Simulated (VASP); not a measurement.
# Te2Mo with r2SCAN: from relaxation to properties

What structure and properties does r2SCAN give Te2Mo, and how near are they to the measured ones? The steps: full relaxation (r2SCAN), second relaxation, single point with fields (r2SCAN), bands along the symmetry lines (r2SCAN), total and projected DOS (r2SCAN), zone-centre phonons (r2SCAN), independent-particle dielectric function (r2SCAN), optical spectrum (r2SCAN) and band structure (r2SCAN + SOC). The start is a cell from a database of measured crystal structures.

Calculated with VASP 6.6.1; r2SCAN; plane waves and PAW (Te, Mo_sv), in the first sound run; inputs show where later runs differ.

**What experiment says.**

“MBE growth of 2H-MoTe2 and 1T'-MoTe2 on 3D substrates” (2017, arxiv:1705.00651) quotes from earlier work for MoTe2, 2H (bulk crystal, literature): lattice constant a 3.52085 Å [literature value quoted for comparison]; lattice constant c 13.9664 Å [literature value quoted for comparison].

For MoTe2, 2H (alpha) (um-thick flakes cleaved in ultrahigh vacuum, 77 K), “Surface transport and band gap structure of exfoliated 2H-MoTe2 crystals” (2014, arxiv:1407.1219) gives, by scanning tunneling spectroscopy: band gap (smallest (indirect) quasiparticle gap from STS band onsets) 0.96 ± 0.02 eV [Surface tunneling gap from averaged dI/dV curve, with band onsets linearly extrapolated …].

“Polarization analysis of first- and second-order Raman scattering from MoTe2 single crystal” (2016, arxiv:1612.06218) reports for MoTe2, 2H, by micro-Raman, 632.8 nm, backscattering (commercial single crystal, basal plane, 300 K): Raman mode (E2g^2 (low-frequency interlayer shear mode) at Gamma) 26.9 cm⁻¹ [linewidth close to the spectrometer resolution; Gaussian fit]; Raman mode (E1g at Gamma) 119.6 cm⁻¹ [seen only in the edge-plane configuration, unlike the basal-plane values of the other …]; Raman mode (A1g at Gamma) 173.3 cm⁻¹; Raman mode (E2g^1 at Gamma) 234 cm⁻¹.

This is a report of a sequence of runs, with most program output left out.

### Step 1. Set-up

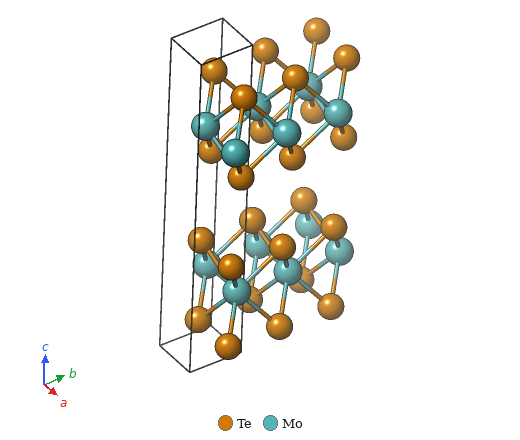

The cell as given, slightly off an axis (tellurium orange, molybdenum teal). 2×3×1 cells are drawn.

Coordinates:

```
Te Mo
1.0
     3.51820    0.00000    0.00000
    -1.75910    3.04685    0.00000
     0.00000    0.00000   13.97360
Te Mo
4 2
Direct
  0.33333 0.66667 0.62100
  0.66667 0.33333 0.12100
  0.33333 0.66667 0.87900
  0.66667 0.33333 0.37900
  0.33333 0.66667 0.25000
  0.66667 0.33333 0.75000
```

### Step 2. Full relaxation (r2SCAN)

Properties are meant for the cell that this level of theory prefers, so cell and atoms are relaxed first (ISIF = 3) until forces and stress are small; EDIFFG sets the threshold. r2SCAN adds the kinetic-energy density, costs more than a GGA and is run with LASPH.

INCAR

```
SYSTEM = Te2Mo
PREC = Accurate
ENCUT = 400
EDIFF = 1E-06
NELM = 100
ISMEAR = 0
SIGMA = 0.05
LREAL = .FALSE.
ALGO = Normal
METAGGA = R2SCAN
LASPH = .TRUE.
NBANDS = 32
LORBIT = 11
LWAVE = .FALSE.
LCHARG = .FALSE.
KPAR = 4
IBRION = 2
NSW = 60
ISIF = 3
EDIFFG = -0.01
```

POSCAR

```
Te2Mo
1.0
    3.5182000000      0.0000000000      0.0000000000
   -1.7591000000      3.0468505756      0.0000000000
    0.0000000000      0.0000000000     13.9736000000
Te Mo
4 2
Direct
    0.3333333333      0.6666666667      0.6210000000
    0.6666666667      0.3333333333      0.1210000000
    0.3333333333      0.6666666667      0.8790000000
    0.6666666667      0.3333333333      0.3790000000
    0.3333333333      0.6666666667      0.2500000000
    0.6666666667      0.3333333333      0.7500000000
```

KPOINTS

```
Automatic mesh
0
Gamma
9 9 2
0 0 0
```

The projector-augmented-wave data sets are Te and Mo_sv (PBE family, release 64).

Started as:

```sh
mpirun -np 4 vasp_std
```

Elapsed: 17 min, on 4 MPI ranks of Intel Xeon Platinum 8488C (Sapphire Rapids), shared host; peak memory 1.1 GiB.

The gap is read on the k-mesh alone, so it is an upper bound where the band edges lie off the mesh. The bonds form layers, held to each other by dispersion, which r2SCAN holds only at short range, so the spacing between them may come out too wide. The PAW data sets were made with PBE, which is usual practice but a small mismatch for other functionals. The run keeps the 24 symmetry operations of its start, so it cannot find a distortion of lower symmetry.

Step by step:

| step | energy less that of the first step (eV) | largest force (eV/Å) | pressure (GPa) | volume (Å³) |
| --- | --- | --- | --- | --- |
| 1 | 0.0000 | 0.0524 | 2.16 | 149.79 |
| 2 | 0.0052 | 0.6050 | -2.42 | 157.21 |
| 3 | -0.0232 | 0.3224 | -0.12 | 153.24 |
| 4 | -0.0370 | 0.1523 | 0.00 | 154.44 |
| 5 | -0.0383 | 0.0808 | 0.07 | 154.92 |
| 6 | -0.0456 | 0.0689 | 0.06 | 155.61 |
| 7 | -0.0583 | 0.0373 | 0.05 | 157.42 |
| 8 | -0.0613 | 0.0264 | 0.20 | 161.00 |
| 9 | -0.0630 | 0.0134 | 0.14 | 159.81 |
| 10 | -0.0631 | 0.0080 | 0.13 | 159.50 |
| 11 | -0.0618 | 0.0824 | -0.49 | 160.62 |
| 12 | -0.0632 | 0.0105 | 0.00 | 159.73 |
| 13 | -0.0632 | 0.0111 | 0.01 | 159.74 |
| 14 | -0.0628 | 0.0469 | -0.25 | 160.18 |
| 15 | -0.0632 | 0.0131 | -0.01 | 159.76 |
| 16 | -0.0632 | 0.0124 | -0.02 | 159.75 |
| 17 | -0.0632 | 0.0119 | 0.00 | 159.74 |
| 18 | -0.0632 | 0.0025 | 0.00 | 159.86 |

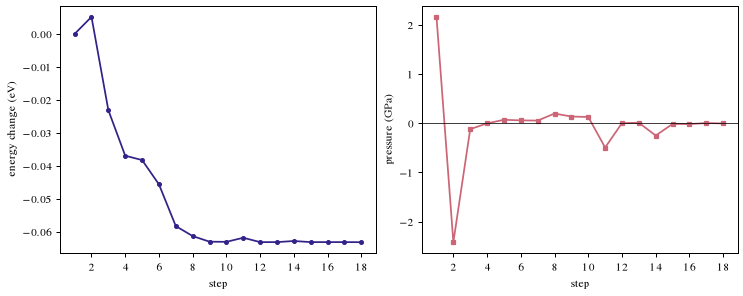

Energy and pressure along the relaxation.

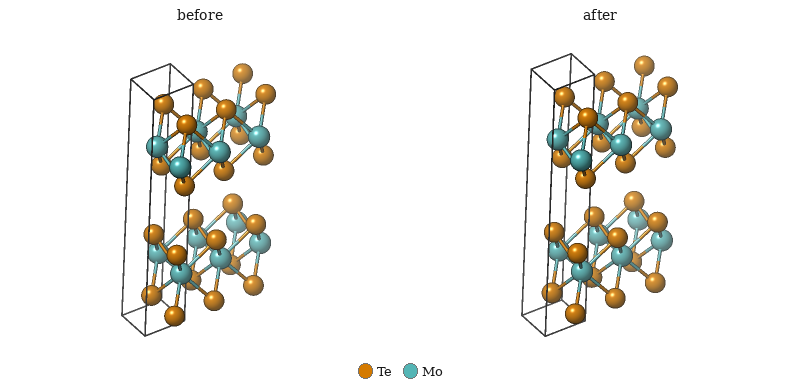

The structure before and after the relaxation, drawn at the same scale.

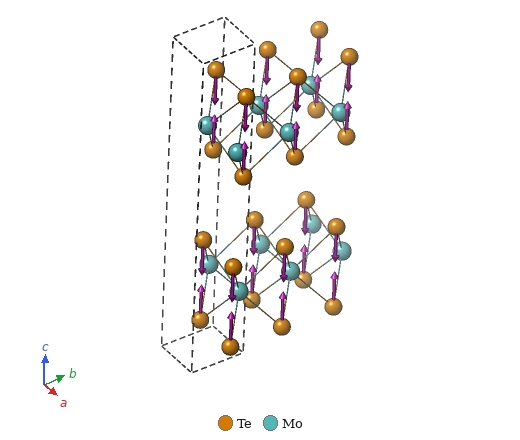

Displacements in the relaxation, exaggerated, measured against the changing cell; the longest in the cell stands for 0.09 Å. 2×3×1 cells are drawn.

| conventional cell, symmetrised | before | after | change |
| --- | --- | --- | --- |
| a (Å) | 3.518 | 3.561 | +1.2 % |
| b (Å) | 3.518 | 3.561 | +1.2 % |
| c (Å) | 13.974 | 14.557 | +4.2 % |
| volume (Å³/atom) | 24.96 | 26.64 | +6.7 % |

The atoms that moved most (Å, as changes of fractional coordinates times the final cell):

| atom | dx | dy | dz | length |
| --- | --- | --- | --- | --- |
| Te1 | 0.000 | 0.000 | 0.087 | 0.087 |
| Te2 | 0.000 | 0.000 | 0.087 | 0.087 |
| Te3 | 0.000 | 0.000 | -0.087 | 0.087 |
| Te4 | 0.000 | 0.000 | -0.087 | 0.087 |

The relaxed structure:

```xyz
6
Lattice="3.5610 0.0000 0.0000 -1.7805 3.0839 0.0000 0.0000 0.0000 14.5571" Properties=species:S:1:pos:R:3 pbc="T T T"
Te    0.0000    2.0559    9.1267
Te    1.7805    1.0280    1.8481
Te    0.0000    2.0559   12.7089
Te    1.7805    1.0280    5.4304
Mo    0.0000    2.0559    3.6393
Mo    1.7805    1.0280   10.9178
```

This step gave:

- electrons: 52
- bands: 32
- irreducible k-points: 24
- symmetry operations: 24
- free energy (TOTEN): -155.6435 eV
- Fermi energy: 7.476 eV
- pressure: -0.004807 GPa
- metallic: no
- valence top at k: 0, 0, 0
- conduction bottom at k: 0.3333, 0.3333, 0
- least direct gap at k: 0.3333, 0.3333, 0
- SCF cycles over all ionic steps: 150
- gap on the k-mesh: 1.026 eV
- least direct gap on the k-mesh: 1.063 eV

It ends with a largest force of 0.003 eV/Å and a pressure of 0.00 GPa. The volume lies +6.7 % from that of the database's start.

### Step 3. Second relaxation

A relaxation keeps the plane waves of the cell it began with, so it is repeated from the new cell, on a basis made for it.

INCAR is that of step 2.

POSCAR

```
Te2Mo
1.0
    3.5609768503      0.0000000000      0.0000000000
   -1.7804884252      3.0838964147      0.0000000000
    0.0000000000      0.0000000000     14.5570634563
Te Mo
4 2
Direct
    0.3333333333      0.6666666667      0.6269587510
    0.6666666667      0.3333333333      0.1269587510
    0.3333333333      0.6666666667      0.8730412490
    0.6666666667      0.3333333333      0.3730412490
    0.3333333333      0.6666666667      0.2500000000
    0.6666666667      0.3333333333      0.7500000000
```

KPOINTS is that of step 2.

Started as:

```sh
mpirun -np 4 vasp_std
```

The job ended after 3.8 min (4 MPI ranks; peak memory 1.1 GiB).

The steps of the relaxation:

```csv
step,energy less that of the first step (eV),largest force (eV/Å),pressure (GPa),volume (Å³)
1,0.0000,0.0020,0.04,159.86
2,0.0000,0.0198,-0.06,160.00
3,0.0000,0.0109,-0.02,159.94
4,-0.0001,0.0102,0.00,159.95
5,-0.0001,0.0094,0.03,159.95
```

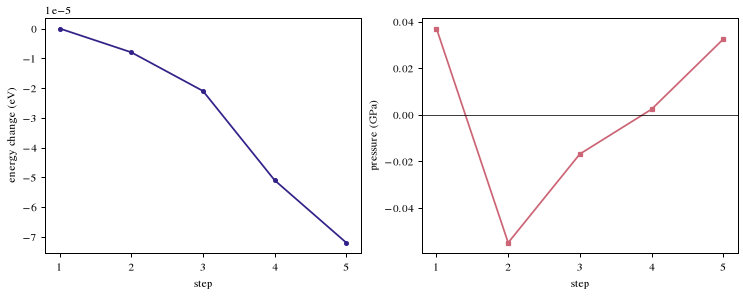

Energy and pressure along the relaxation.

```
conventional cell, symmetrised  before   after  change
                         a (Å)   3.561   3.559  -0.1 %
                         b (Å)   3.561   3.559  -0.1 %
                         c (Å)  14.557  14.581  +0.2 %
              volume (Å³/atom)   26.64   26.66  +0.1 %
```

Final coordinates:

```xyz
6
Lattice="3.5591 0.0000 0.0000 -1.7795 3.0823 0.0000 0.0000 0.0000 14.5810" Properties=species:S:1:pos:R:3 pbc="T T T"
Te    0.0000    2.0548    9.1431
Te    1.7795    1.0274    1.8525
Te    0.0000    2.0548   12.7285
Te    1.7795    1.0274    5.4380
Mo    0.0000    2.0548    3.6453
Mo    1.7795    1.0274   10.9358
```

This step gave:

```
free energy (TOTEN)             : -155.6585 eV
Fermi energy                    : 7.471 eV
pressure                        : 0.03238 GPa
SCF cycles over all ionic steps : 40
gap on the k-mesh               : 1.044 eV
least direct gap on the k-mesh  : 1.069 eV
```

It ends with a largest force of 0.009 eV/Å and a pressure of 0.03 GPa. The volume moved by only 0.06 %, so the volume is settled.

### Step 4. Single point with fields (r2SCAN)

The relaxed cell gets a fresh self-consistent run, on a basis set for its own volume, to fix the density and to check the remaining stress.

INCAR: that of step 3 with these lines changed.

```diff
@@ -14,7 +14,5 @@
 LWAVE = .FALSE.
-LCHARG = .FALSE.
-KPAR = 4
-IBRION = 2
-NSW = 60
-ISIF = 3
-EDIFFG = -0.01
+LCHARG = .TRUE.
+ISIF = 2
+LELF = .TRUE.
+LVHAR = .TRUE.
```

POSCAR

```
Te2Mo
1.0
    3.5590825935      0.0000000000      0.0000000000
   -1.7795412968      3.0822559402      0.0000000000
    0.0000000000      0.0000000000     14.5810404468
Te Mo
4 2
Direct
    0.3333333333      0.6666666667      0.6270511572
    0.6666666667      0.3333333333      0.1270511572
    0.3333333333      0.6666666667      0.8729488428
    0.6666666667      0.3333333333      0.3729488428
    0.3333333333      0.6666666667      0.2500000000
    0.6666666667      0.3333333333      0.7500000000
```

KPOINTS is that of step 3.

Started as:

```sh
mpirun -np 4 vasp_std
```

Wall time 93 s (4 MPI ranks); peak memory 0.69 GiB.

This step gave:

```yaml
scf_cycles: 15
free_energy_toten: -155.6586 eV
pressure: 0.02484 GPa
```

Valence electrons inside each PAW sphere by angular momentum. Sphere charges, by row:

```
atom  s (e)  p (e)  d (e)  tot (e)
 Te1  1.391  2.015  0.062    3.468
 Te2  1.391  2.015  0.062    3.468
 Te3  1.391  2.015  0.062    3.468
 Te4  1.391  2.015  0.062    3.468
 Mo5  2.246  6.147  3.937    12.33
 Mo6  2.246  6.147  3.937    12.33
```

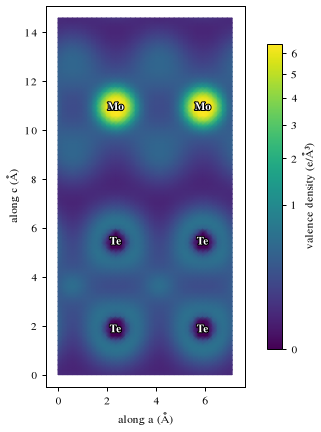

Valence density in the ac plane at fractional y = 0.333, with atoms of Te and Mo within 0.2 Å of it. It is the smooth field of the valence electrons, not physical close to the nuclei. The colour scale is stretched toward low values.

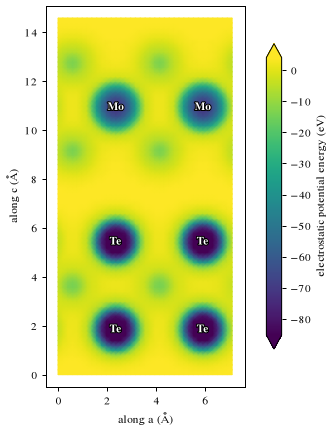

Electrostatic potential energy in the ac plane at fractional y = 0.333, with atoms of Te and Mo within 0.2 Å of it. With pseudopotentials it is smooth inside the atoms' cores, unlike the true potential.

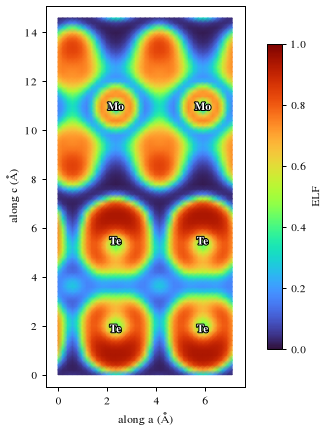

ELF in the ac plane at fractional y = 0.333, with atoms of Te and Mo within 0.2 Å of it. It is the smooth field of the valence electrons, not physical close to the nuclei.

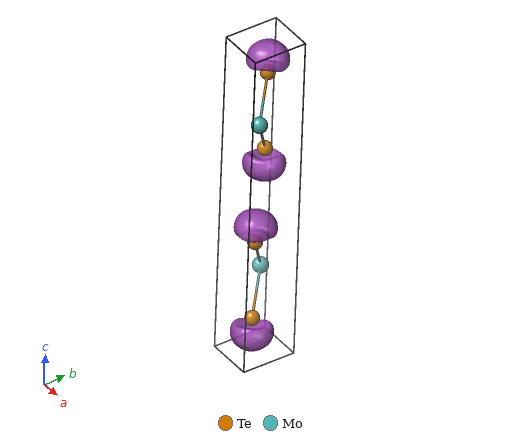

Surface of ELF = 0.85.

In this run the pressure is 0.02 GPa, small enough to go on.

### Step 5. Bands along the symmetry lines (r2SCAN)

Levels along the symmetry lines show where the bands peak and cross; KPOINTS_OPT computes them in the converged potential.

INCAR: that of step 4 with these lines changed.

```diff
@@ -11,8 +11,6 @@
 LASPH = .TRUE.
-NBANDS = 32
+NBANDS = 42
 LORBIT = 11
 LWAVE = .FALSE.
-LCHARG = .TRUE.
-ISIF = 2
-LELF = .TRUE.
-LVHAR = .TRUE.
+LCHARG = .FALSE.
+KPAR = 4
```

POSCAR is that of step 4.

KPOINTS is that of step 4.

KPOINTS_OPT

```
Line mode
16
Line-mode
Reciprocal
  0.00000000   0.00000000   0.00000000 GAMMA
  0.50000000   0.00000000   0.00000000 M

  0.50000000   0.00000000   0.00000000 M
  0.33333333   0.33333333   0.00000000 K

  0.33333333   0.33333333   0.00000000 K
  0.00000000   0.00000000   0.00000000 GAMMA

  0.00000000   0.00000000   0.00000000 GAMMA
  0.00000000   0.00000000   0.50000000 A

  0.00000000   0.00000000   0.50000000 A
  0.50000000   0.00000000   0.50000000 L

  0.50000000   0.00000000   0.50000000 L
  0.33333333   0.33333333   0.50000000 H

  0.33333333   0.33333333   0.50000000 H
  0.00000000   0.00000000   0.50000000 A

  0.50000000   0.00000000   0.50000000 L
  0.50000000   0.00000000   0.00000000 M

  0.33333333   0.33333333   0.00000000 K
  0.33333333   0.33333333   0.50000000 H
```

Started as:

```sh
mpirun -np 4 vasp_std
```

Wall time 5.6 min (4 MPI ranks); peak memory 1.2 GiB.

Spin-orbit coupling is off here; with elements this heavy it splits and shifts levels by tenths of an eV or more.

This step gave:

| Property | Result |
| --- | --- |
| SCF cycles | 16 |
| bands | 42 |
| Fermi energy | 7.356 eV |
| pressure | 0.03090 GPa |
| least gap on mesh and path | 1.006 eV |
| least direct gap on mesh and path | 1.069 eV |
| conduction bottom at k | 0.2, 0.2, 0 |

Electronic bands along the path, in eV, zero at the valence-band top; v1 is the highest filled band, c1 the lowest empty one:

```csv
point,v4,v3,v2,v1,c1,c2,c3,c4
Γ,-1.08,-0.83,-0.66,0.00,3.03,3.03,3.11,3.11
M,-0.88,-0.86,-0.64,-0.48,1.36,1.40,1.65,1.86
K,-1.89,-1.89,-0.16,-0.02,1.04,1.04,1.60,2.31
Γ,-1.08,-0.83,-0.66,0.00,3.03,3.03,3.11,3.11
A,-1.09,-1.09,-0.14,-0.14,3.06,3.06,3.06,3.06
L,-0.86,-0.86,-0.56,-0.56,1.38,1.38,1.77,1.77
H,-1.96,-1.96,-0.10,-0.10,1.05,1.05,1.92,1.92
A,-1.09,-1.09,-0.14,-0.14,3.06,3.06,3.06,3.06
jump to L,-0.86,-0.86,-0.56,-0.56,1.38,1.38,1.77,1.77
M,-0.88,-0.86,-0.64,-0.48,1.36,1.40,1.65,1.86
jump to K,-1.89,-1.89,-0.16,-0.02,1.04,1.04,1.60,2.31
H,-1.96,-1.96,-0.10,-0.10,1.05,1.05,1.92,1.92
```

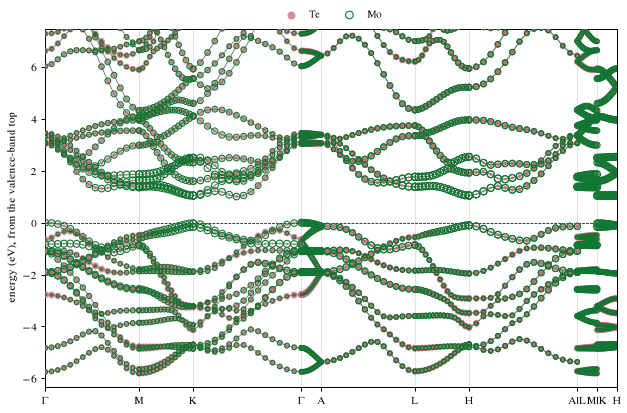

Electronic bands along the path; dots are coloured as in the legend, and their area grows with the weight.

The path lowers the gap by 0.04 eV against the mesh alone, so a band edge lies off the mesh.

### Step 6. Total and projected DOS (r2SCAN)

Here the states are counted by energy and projected on the atoms. The mesh is finer than in the run before.

INCAR: that of step 5 with these lines changed.

```diff
@@ -5,3 +5,3 @@
 NELM = 100
-ISMEAR = 0
+ISMEAR = -5
 SIGMA = 0.05
@@ -16 +16,2 @@
 KPAR = 4
+NEDOS = 2001
```

POSCAR is that of step 5.

KPOINTS

```
Automatic mesh
0
Gamma
13 13 3
0 0 0
```

Started as:

```sh
mpirun -np 4 vasp_std
```

Wall time 2.9 min (4 MPI ranks); peak memory 1.3 GiB; 11 min of CPU time.

Numbers from this step:

| Item | Value |
| --- | --- |
| irreducible k-points | 42 |
| free energy (TOTEN) | -155.6588 eV |
| Fermi energy | 7.151 eV |
| pressure | 0.02960 GPa |
| conduction bottom at k | 0.2308, 0.1538, 0 |
| least direct gap at k | 0.3077, 0.3077, 0 |
| gap on the k-mesh | 1.032 eV |
| least direct gap on the k-mesh | 1.160 eV |

The density of states has structure finer than the step of the table below, so its rows give means over 1 eV, whole bins alone (the curve runs from -12.0 to 3.19 eV). Peaks (eV: height): total -4.7: 10.1, -1.8: 10.3, -1.5: 11.0, 1.8: 11.6; Mo d -1.5: 3.98, -0.6: 3.34, 1.4: 5.38, 1.8: 7.03; Te p -4.7: 3.19, -3.5: 2.61, -1.8: 3.24, -1.5: 3.05; Te s -11.2: 4.30; Te d -1.5: 0.13, -1.1: 0.101, 1.8: 0.207, 2.5: 0.202.

States under -12.0 eV and over 3.2 eV are left out. The density of states by energy, zero at the valence-band top; means over each step; values in states/eV/cell:

| energy (eV) | total | Mo d | Te p | Te s | Te d | Mo p | Mo s |
| --- | --- | --- | --- | --- | --- | --- | --- |
| -11 | 4.75 | 0.188 | 0.0362 | 3.17 | 0.00241 | 0.0459 | 0.0184 |
| -10 | 0 | 0 | 0 | 0 | 0 | 0 | 0 |
| -9 | 0 | 0 | 0 | 0 | 0 | 0 | 0 |
| -8 | 0 | 0 | 0 | 0 | 0 | 0 | 0 |
| -7 | 0 | 0 | 0 | 0 | 0 | 0 | 0 |
| -6 | 0.353 | 0.0243 | 0.108 | 0.00386 | 0.00123 | 0.00273 | 0.0243 |
| -5 | 4.58 | 0.613 | 1.42 | 0.0540 | 0.0252 | 0.0516 | 0.159 |
| -4 | 3.87 | 0.629 | 1.19 | 0.118 | 0.0265 | 0.0539 | 0.0939 |
| -3 | 5.63 | 1.43 | 1.70 | 0.112 | 0.0534 | 0.0724 | 0.0707 |
| -2 | 5.79 | 1.84 | 1.72 | 0.0696 | 0.0574 | 0.0754 | 0.0224 |
| -1 | 5.96 | 2.26 | 1.50 | 0.0499 | 0.0662 | 0.101 | 0.0199 |
| 0 | 1.81 | 0.904 | 0.336 | 0.0127 | 0.0134 | 0.0172 | 0.0142 |
| 1 | 2.35 | 1.55 | 0.197 | 0.0212 | 0.0261 | 0.00947 | 0.0219 |
| 2 | 6.92 | 3.85 | 1.03 | 0.101 | 0.137 | 0.0441 | 0.0491 |

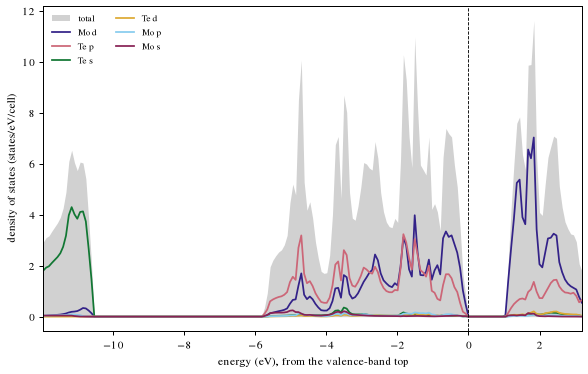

Density of states against energy.

The gap on this mesh is 1.03 eV. In the top eV of the valence band the largest shares in the PAW spheres are Mo d 48 % and Te p 20 %; in the lowest eV of the conduction band, Mo d 63 % and Te p 11 %. The rest lies in smaller channels or between the spheres.

(Part 1 of 2 ends here.)

[Lines on the potential files, build, host, timing and source positions are cut from VASP's logs without a mark.]

[Logs are printed without paths, hosts, clocks, repeated set-up lines and the standing remarks that a program may print on its own settings, such as how far it seeks lower states.]

[Hosts, paths, dates, database ids (printed as entryN), source tags and the programs' standing remarks are cut or masked in the printed files.]

[A measured line is paired with the nearest computed mode of its activity, which favours agreement.]

[In band tables of VASP the shares of atoms and orbitals are scaled to a sum of 1 inside the atoms' spheres.]
